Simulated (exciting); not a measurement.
# The Mg K edge of MgS from the Bethe–Salpeter equation

Niningerite (MgS) (space group Fm3̄m, No. 225), a = 5.203 Å. The absorbing Mg atom has six S at 2.60 Å as nearest neighbours. The all-electron program exciting solved the Bethe–Salpeter equation for the Mg K edge on LDA bands, with 15 empty bands on 5 × 5 × 5 k-points and a Lorentzian half width of 0.45 eV. The legend names which part of the interaction between the excited electron and the core hole is kept.

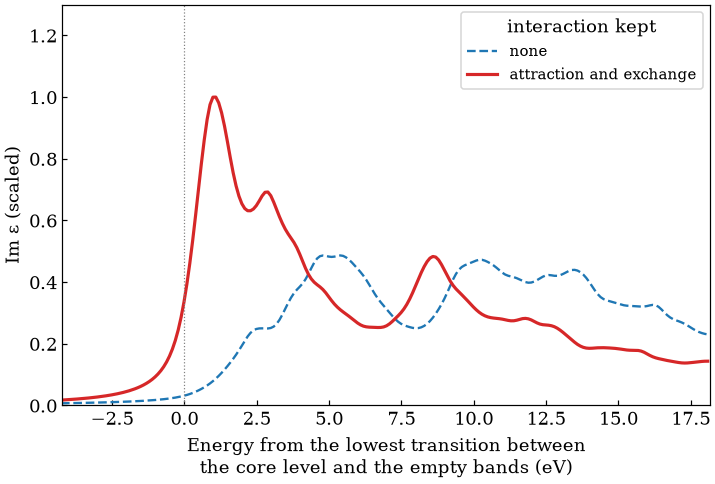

Of the absorption drawn, the part below 3 eV rises from 8 to 36 %: the attraction between the electron and the hole moves weight down. The first bright line lies within 0.1 eV of the plot's zero. On 125 k-points such energies aren't converged. With 125 k-points the small features at higher energy aren't all real. Absolute edge energies aren't given, since Kohn–Sham levels miss them by far.

Values given without a source come from calculations.

Measured cost of this study's runs, whether or not they are used above (exciting, LDA, LAPW, MgS, 2 atoms, k-mesh 5×5×5), on shared hosts:

| run | empty bands | hardware | runs | wall time |
| --- | --- | --- | --- | --- |
| SCF | – | 2 MPI ranks of Arm Neoverse V1 | 2 | 9 to 10 s each |
| core-level BSE | 15 | 2 MPI ranks of Arm Neoverse V1 | 1 | 16 min |
| independent-particle core spectrum, from stored matrix elements | 15 | 2 threads of Arm Neoverse V1 | 1 | 1.5 s |

Each time is that of one step. Some steps read the files of earlier runs, which need not all be listed here.
